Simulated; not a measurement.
System: SrThF₆, space group P-6m2 (No. 187).

The given structure:
```xyz
8
Lattice="4.1397 0.0000 0.0000 -2.0698 3.5851 0.0000 0.0000 0.0000 7.3749" Properties=species:S:1:pos:R:3 pbc="T T T"
F     0.0000    0.0000    0.0000
F     0.0000    0.0000    3.6875
F     2.0698    1.1950    2.5428
F     0.0000    2.3901    5.8899
F     0.0000    2.3901    1.4850
F     2.0698    1.1950    4.8321
Sr    2.0698    1.1950    0.0000
Th    0.0000    2.3901    3.6875
```

How it was computed, with an electronic-structure code: plane-wave density functional theory, PAW datasets, Gaussian smearing 0.05 eV: equation of state, the given zero-pressure cell scaled in volume with shape and atoms relaxed. Level: r2SCAN with D3(BJ)-ATM, no spin polarisation. The state reached is without moments.

exact exchange fraction 0; fraction rule fixed; exchange screening 0 1/Å; wave cutoff 500 eV; k mesh 6×6×4.

V(given) is 13.68 Å³/atom.

Predict the energy above the given cell and pressure against V/V(given). The V/V(given) takes the values 1.00, 1.02, 1.04, 1.06, 1.08.

The energy above the given cell rises from 0.00 meV/atom at V/V(given) 1.00 to 21.91 meV/atom at 1.08. The pressure falls from 0.04 GPa at V/V(given) 1.00 to −5.93 GPa at 1.08. The bulk modulus is 96.1 GPa. The bulk modulus pressure slope is 5.59.

| V/V(given) | energy above the given cell (meV/atom) | pressure (GPa) |
| --- | --- | --- |
| 1.00 | 0.00 | 0.04 |
| 1.02 | 1.50 | −1.77 |
| 1.04 | 5.87 | −3.35 |
| 1.06 | 12.79 | −4.72 |
| 1.08 | 21.91 | −5.93 |

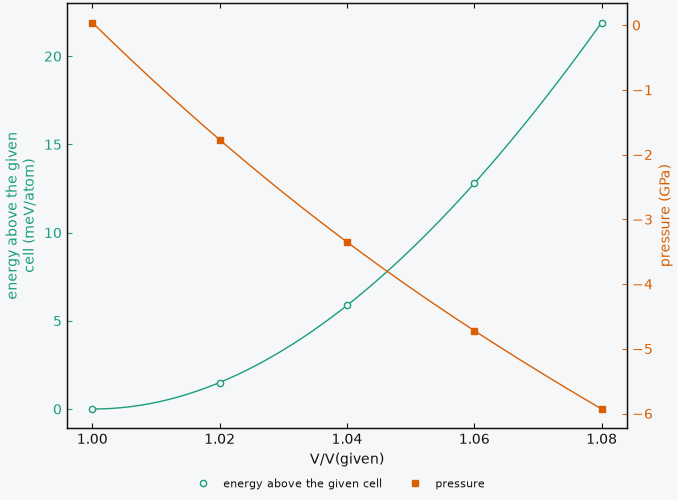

Caveats: no spin-orbit coupling, which matters for these elements.

Cost: 5 of the runs behind this (inputs of 8 atoms) took 11 to 14 s of wall time each (median 11 s), on 8 threads of Arm Neoverse V2. Launch command: `dft run input.yaml --threads 8 --pin off --max-ram 12288MiB --backend cpu --events-out ev --progress --plain --runs-dir out`. The hosts were shared, and the program was a development build.
